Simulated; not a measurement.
## PbS (Galena): convergence and level of theory in optics

Aim: to see which settings the spectrum of PbS (Galena) depends on, and what each costs. The cell comes from an older database entry, whose edges can differ from later determinations, mostly by under a per cent.

Program: an electronic-structure code. Level of theory: DFT, PBE, plane-wave PAW, default files, scalar-relativistic, independent-particle optical response without local fields. Results are calculated unless marked as measured.

The database entry behind the starting cell differs from later determinations by our own check (about 0.1 % short), so it need not match the best structure at ambient conditions.

**1. The structure**

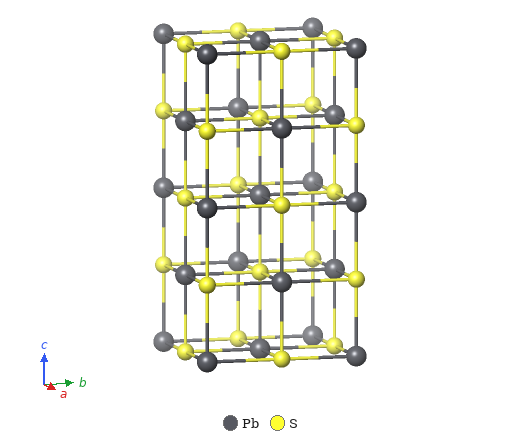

The cell as given, slightly off an axis (lead dark grey, sulfur yellow). 1×1×2 cells are drawn. This picture shows the conventional cell, with its axes. Some periodic images of atoms are drawn too.

**2. Spectrum**

With the density converged, the vertical transitions are summed over the zone.

File input.yaml:

```yaml
crystal:
  lattice:
    - [0.0, 2.96575, 2.96575]
    - [2.96575, 0.0, 2.96575]
    - [2.96575, 2.96575, 0.0]
  atoms:
    - { symbol: Pb, position: [0.0, 0.0, 0.0] }
    - { symbol: S, position: [0.5, 0.5, 0.5] }
kpoints:
  mp_grid: { grid: [7, 7, 7] }
scf:
  occupations: { method: fixed }
hamiltonian:
  xc: pbe
  pseudopotentials: { kind: paw }
output:
  optics:
    e_range: [0, 22]
    de: 0.05
    sigma: 0.1
    nscf_kmesh: { grid: [10, 10, 10] }
    bands: { spectra_wanted_up_to: 22 }
```

Command:

```bash
> dft run input.yaml --threads 4 --pin off --max-ram 8192MiB --backend cpu --events-out ev --progress --plain --runs-dir out
```

Numbers of over 12 decimals in the logs are rounded to 6 here.

The program printed:

```text
[...]
Crystal: 2 atoms, lattice volume = 52.172 Å³
Basis set: ecut = 420 eV, 965 PW (Γ)
Bands: 14, of which v1, the nominal top of the filled ones, is band 10 counted from 1 (9 counted from 0)
[...]
Space group: Fm-3m (ITA 225), of the structure as read, at distance tolerance 3.7e-5 Å
k-points: 20 of 343
[...]
preconditioner: auto → none  [insulator: Δε(μ)=0.954 eV  Ē_g=15.460 eV  n_scr=14 (ndim 8)  ℏωp=23.0 eV  f_vac=0.000  ε∞_Penn≈3.2]
[...]
SCF 1 converged in 10 iterations: F = -12809.559464 eV  dr2 = 1.63e-15
[...]
SCF converged after 10 iterations
Free energy (F): -12809.559464 eV
[...]
Fermi energy:    8.192813 eV
[...]
(head of the table of spectra)
# eps_inf(xx yy zz) = 17.861507 17.861507 17.861507
# eps_inf_bands = all
# eps_inf_summed_bands(xx yy zz) = 17.808663 17.808663 17.808663
# eps_inf_completed(xx yy zz) = 17.861507 17.861507 17.861507
# k_sum = mesh_cells
# eps2_relative_error = 0.0024
# eps_inf_relative_error = 0.0037
# f_sum_n_eff(xx yy zz) = 18.214217 18.214217 18.214217 of n_electrons = 20.000000
# f_sum_n_eff_momentum_only(xx yy zz) = 13.866637 13.866637 13.866637
# n_bands = 39
# n_bands_set_by = photon_energy
# valid_up_to_ev = 30.809467
# evaluated_top_ev = 51.650000
# all_electron_strengths = true
# band_completion = completed
# lanczos_steps = 7
# wanted_up_to_ev = 22.000000
# change_inside_cells = 0.0006 (estimated)
```

It took 2.6 s on 4 threads of AMD EPYC 9B45 (Zen 5), shared host; peak memory 0.75 GiB; 9.4 s of CPU time.

Read-outs, printed or worked out from the files:

- electronic dielectric constant ε∞, mean over x, y and z (by symmetry where fewer were run): 17.86
- absorption onset, first axis (α over 10⁴ cm⁻¹, or the direct gap if that lies higher): 0.5687 eV
- main peak of Im epsilon, first axis: 3.023 eV
- centre of weight of the strongest loss peak in the window: 15.43 eV
- photocurrent from vertical transitions in a film 500 nm thick on a perfect mirror (two passes), AM1.5G, no front reflection, all carriers collected: 62.84 mA/cm²
- least direct gap on the mesh: 0.3578 eV
- bands summed: 39
- spectra valid up to: 30.81 eV
- program's estimate of the k-sum error in Im epsilon: 0.24 %
- electrons in the f-sum: 18.21

The Im ε, any direction has structure finer than the step of the table below, so its rows give means over 2 eV, whole bins alone (the curve runs from 0 to 22 eV). Peaks (eV: height): 3.0: 37.6.

Table of Im ε, any direction by photon energy; means over each step:

| photon energy (eV) | Im ε, any direction |
| --- | --- |
| 2 | 14.6 |
| 4 | 15.5 |
| 6 | 3.42 |
| 8 | 3.12 |
| 10 | 2.37 |
| 12 | 1.46 |
| 14 | 0.522 |
| 16 | 0.314 |
| 18 | 0.415 |
| 20 | 0.585 |

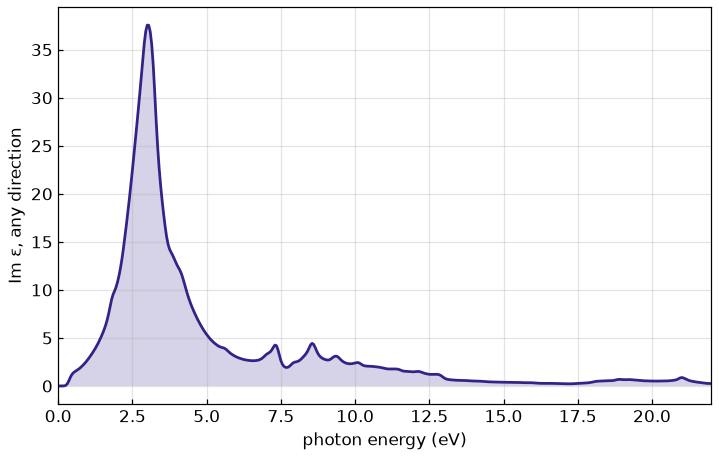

Im ε, any direction, plotted against photon energy.

**3. Sum at the mesh points, 10×10×10**

Without k·p interpolation the sum runs over the mesh points alone, as most programs do it; it is cheaper and noisier.

Edit input.yaml of step 2 so:

```diff
@@ -21,2 +21,3 @@
     nscf_kmesh: { grid: [10, 10, 10] }
+    kdotp_interpolation: "off"
     bands: { spectra_wanted_up_to: 22 }
```

The program printed:

```text
[...]
Crystal: 2 atoms, lattice volume = 52.172 Å³
Basis set: ecut = 420 eV, 965 PW (Γ)
Bands: 14, of which v1, the nominal top of the filled ones, is band 10 counted from 1 (9 counted from 0)
[...]
k-points: 20 of 343
[...]
SCF 1 converged in 10 iterations: F = -12809.559464 eV  dr2 = 1.63e-15
[...]
SCF converged after 10 iterations
Free energy (F): -12809.559464 eV
[...]
Fermi energy:    8.192813 eV
[...]
(head of the table of spectra)
# eps_inf(xx yy zz) = 20.738053 20.738053 20.738053
# eps_inf_bands = all
# eps_inf_summed_bands(xx yy zz) = 20.685209 20.685209 20.685209
# eps_inf_completed(xx yy zz) = 20.738053 20.738053 20.738053
# k_sum = mesh_points (output.optics.kdotp_interpolation: off)
# eps_inf_relative_error = 0.2022
# f_sum_n_eff(xx yy zz) = 18.214334 18.214334 18.214334 of n_electrons = 20.000000
# f_sum_n_eff_momentum_only(xx yy zz) = 13.869067 13.869067 13.869067
# n_bands = 39
# n_bands_set_by = photon_energy
# valid_up_to_ev = 30.810613
# evaluated_top_ev = 51.650000
# all_electron_strengths = true
# band_completion = completed
# lanczos_steps = 7
# wanted_up_to_ev = 22.000000
```

The job ended after 1.5 s (4 threads; peak memory 0.41 GiB; 4.8 s of CPU time).

This step gave:

| Property | Result |
| --- | --- |
| electronic dielectric constant ε∞, mean over x, y and z (by symmetry where fewer were run) | 20.74 |
| centre of weight of the strongest loss peak in the window | 15.28 eV |

The sum runs over mesh points 0.18 Å⁻¹ apart with no interpolation, so peaks are partly noise of the mesh and static values carry its error.

The Im ε has structure finer than the step of the table below, so its rows give means over 1 eV, whole bins alone (the curve runs from 0 to 22 eV). Peaks (eV: height): base run 3.0: 37.6; sum at the mesh points, 10×10×10 0.3: 12.3, 1.3: 12.1, 2.2: 20.5, 2.8: 52.3, 3.9: 35.1.

The runs together. The Im ε by photon energy; means over each step:

| photon energy (eV) | base run | sum at the mesh points, 10×10×10 |
| --- | --- | --- |
| 1 | 2.97 | 2.21 |
| 2 | 12.1 | 10.1 |
| 3 | 30.2 | 29.1 |
| 4 | 12.7 | 16.1 |
| 5 | 5.62 | 4.92 |
| 6 | 3.16 | 3.34 |
| 7 | 3.22 | 3.09 |
| 8 | 2.65 | 2.80 |
| 9 | 3.21 | 3.07 |
| 10 | 2.32 | 2.40 |
| 11 | 1.87 | 1.91 |
| 12 | 1.46 | 1.44 |
| 13 | 0.896 | 0.868 |
| 14 | 0.516 | 0.520 |
| 15 | 0.389 | 0.407 |
| 16 | 0.314 | 0.312 |
| 17 | 0.246 | 0.236 |
| 18 | 0.407 | 0.407 |
| 19 | 0.628 | 0.595 |
| 20 | 0.528 | 0.551 |
| 21 | 0.622 | 0.638 |

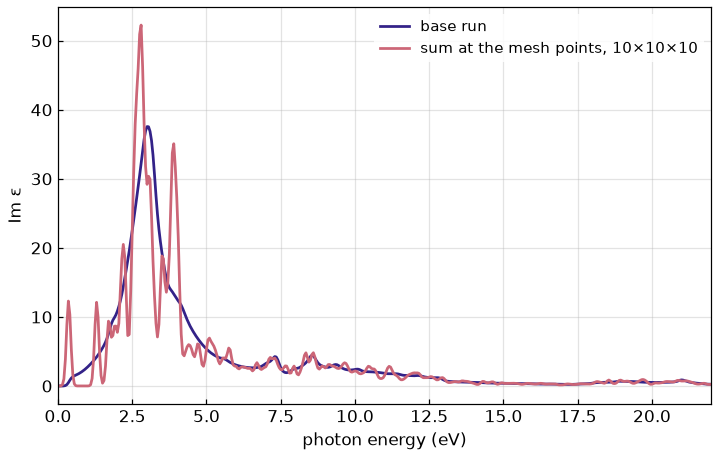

Im ε, plotted against photon energy.

ε∞ goes from 17.9 to 20.7, the least direct gap stays at 0.358 eV and the centre of weight of the strongest loss peak goes from 15.4 to 15.3 eV, in 56 % of the base run's time.

**4. Norm-conserving files**

The geometry of step 2 again, with the potentials and the cutoff changed.

Another family of potentials for the same physics.

This step: DFT, PBE, plane waves, norm-conserving files, scalar-relativistic, independent-particle optical response without local fields.

Edit input.yaml of step 3 so:

```diff
@@ -14,3 +14,3 @@
   xc: pbe
-  pseudopotentials: { kind: paw }
+  pseudopotentials: { kind: nc }
 output:
@@ -21,3 +21,2 @@
     nscf_kmesh: { grid: [10, 10, 10] }
-    kdotp_interpolation: "off"
     bands: { spectra_wanted_up_to: 22 }
```

The cutoff isn't typed and follows the default for these files.

The program printed:

```text
[...]
Crystal: 2 atoms, lattice volume = 52.172 Å³
Basis set: ecut = 850 eV, 2891 PW (Γ)
Bands: 14, of which v1, the nominal top of the filled ones, is band 10 counted from 1 (9 counted from 0)
[...]
k-points: 20 of 343
[...]
SCF 1 converged in 8 iterations: F = -2555.201957 eV  dr2 = 5.83e-9
[...]
SCF converged after 8 iterations
Free energy (F): -2555.201957 eV
[...]
Fermi energy:    8.448733 eV
[...]
(head of the table of spectra)
# eps_inf(xx yy zz) = 17.789105 17.789105 17.789105
# eps_inf_bands = all
# eps_inf_summed_bands(xx yy zz) = 17.729896 17.729896 17.729896
# eps_inf_completed(xx yy zz) = 17.789105 17.789105 17.789105
# k_sum = mesh_cells
# eps2_relative_error = 0.0025
# eps_inf_relative_error = 0.0037
# f_sum_n_eff(xx yy zz) = 18.468943 18.468943 18.468943 of n_electrons = 20.000000
# f_sum_n_eff_momentum_only(xx yy zz) = 19.177323 19.177323 19.177323
# n_bands = 39
# n_bands_set_by = photon_energy
# valid_up_to_ev = 30.861024
# evaluated_top_ev = 51.700000
# band_completion = completed
# lanczos_steps = 12
# wanted_up_to_ev = 22.000000
# change_inside_cells = 0.0007 (estimated)
```

Run time: 3.7 s. Hardware: 4 threads; peak memory 0.84 GiB; 14 s of CPU time.

Numbers from this step:

```
electronic dielectric constant ε∞, mean over x, y and z (by symmetry where fewer were run)                                                          : 17.79
absorption onset, first axis (α over 10⁴ cm⁻¹, or the direct gap if that lies higher)                                                               : 0.5724 eV
main peak of Im epsilon, first axis                                                                                                                 : 3.030 eV
centre of weight of the strongest loss peak in the window                                                                                           : 15.39 eV
photocurrent from vertical transitions in a film 500 nm thick on a perfect mirror (two passes), AM1.5G, no front reflection, all carriers collected : 62.72 mA/cm²
least direct gap on the mesh                                                                                                                        : 0.3631 eV
spectra valid up to                                                                                                                                 : 30.86 eV
program's estimate of the k-sum error in Im epsilon                                                                                                 : 0.25 %
electrons in the f-sum                                                                                                                              : 18.47
```

The Im ε has structure finer than the step of the table below, so its rows give means over 2 eV, whole bins alone (the curve runs from 0 to 22 eV). Peaks (eV: height): base run 3.0: 37.6; norm-conserving files 3.0: 37.5.

The runs together. The Im ε by photon energy; means over each step:

| photon energy (eV) | base run | norm-conserving files |
| --- | --- | --- |
| 2 | 14.6 | 14.5 |
| 4 | 15.5 | 15.6 |
| 6 | 3.42 | 3.44 |
| 8 | 3.12 | 3.13 |
| 10 | 2.37 | 2.38 |
| 12 | 1.46 | 1.47 |
| 14 | 0.522 | 0.532 |
| 16 | 0.314 | 0.322 |
| 18 | 0.415 | 0.425 |
| 20 | 0.585 | 0.603 |

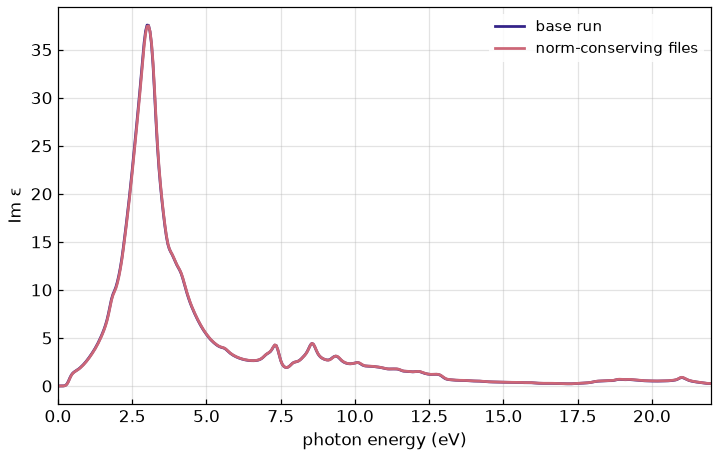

Im ε, plotted against photon energy.

ε∞ goes from 17.9 to 17.8, the least direct gap goes from 0.358 to 0.363 eV, the onset goes from 0.569 to 0.572 eV and the main peak goes from 3.02 to 3.03 eV, at 1.4 times the base run's time.

**5. Cost and result**

Times are for 4 threads of AMD EPYC 9B45 (Zen 5), shared host. The series side by side:

| no. | run | electronic dielectric constant ε∞, mean over x, y and z (by symmetry where fewer were run) | least direct gap on the mesh (eV) | centre of weight of the strongest loss peak in the window (eV) | time | memory (GiB) |
| --- | --- | --- | --- | --- | --- | --- |
| 1 | spectrum | 17.86 | 0.3578 | 15.43 | 2.6 s | 0.75 |
| 2 | sum at the mesh points, 10×10×10 (k not converged) | 20.74 | 0.3578 | 15.28 | 1.5 s | 0.41 |
| 3 | norm-conserving files | 17.79 | 0.3631 | 15.39 | 3.7 s | 0.84 |

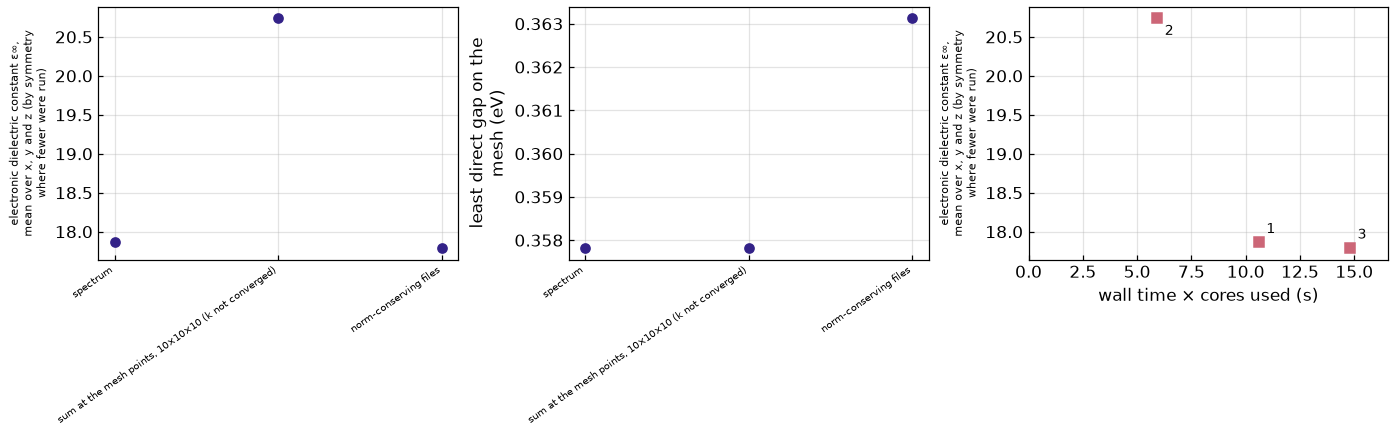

The series as plots; the last panel sets the first result against cost, with the runs numbered as in the table.

**6. Summary of results**

```
electronic dielectric constant ε∞, mean over x, y and z (by symmetry where fewer were run) (independent particles)                                  : 17.9
absorption onset, first axis (α over 10⁴ cm⁻¹, or the direct gap if that lies higher)                                                               : 0.569 eV
main peak of Im epsilon, first axis                                                                                                                 : 3.02 eV
centre of weight of the strongest loss peak in the window, first axis                                                                               : 15.4 eV
photocurrent from vertical transitions in a film 500 nm thick on a perfect mirror (two passes), AM1.5G, no front reflection, all carriers collected : 62.8 mA/cm²
```

**Reading.** ε∞ moves most in “sum at the mesh points, 10×10×10” (+16 %). It changes by under 1 % in “norm-conserving files”. The absorption coefficient passes 10⁴ cm⁻¹ at 0.57 eV, in the infrared, so it absorbs across the visible. Across the runs of step 5 the electronic dielectric constant ε∞, mean over x, y and z (by symmetry where fewer were run) runs from 17.8 (norm-conserving files) to 20.7 (sum at the mesh points, 10×10×10 (k not converged)). Excitons and phonon-assisted transitions are missing, and so are local fields; PBE gaps are as a rule too small, which pulls the onset down and ε∞ up, while the missing spin-orbit coupling works the other way with such heavy atoms. In the base run ε includes the program's bounded estimate of what the bands above those summed add. Spin-orbit coupling is left out although heavy atoms are present.

[Logs are printed without paths, hosts, clocks, repeated set-up lines and the standing remarks that a program may print on its own settings, such as how far it seeks lower states.]

[Hosts, paths, dates, database ids (printed as entryN), source tags and the programs' standing remarks are cut or masked in the printed files.]
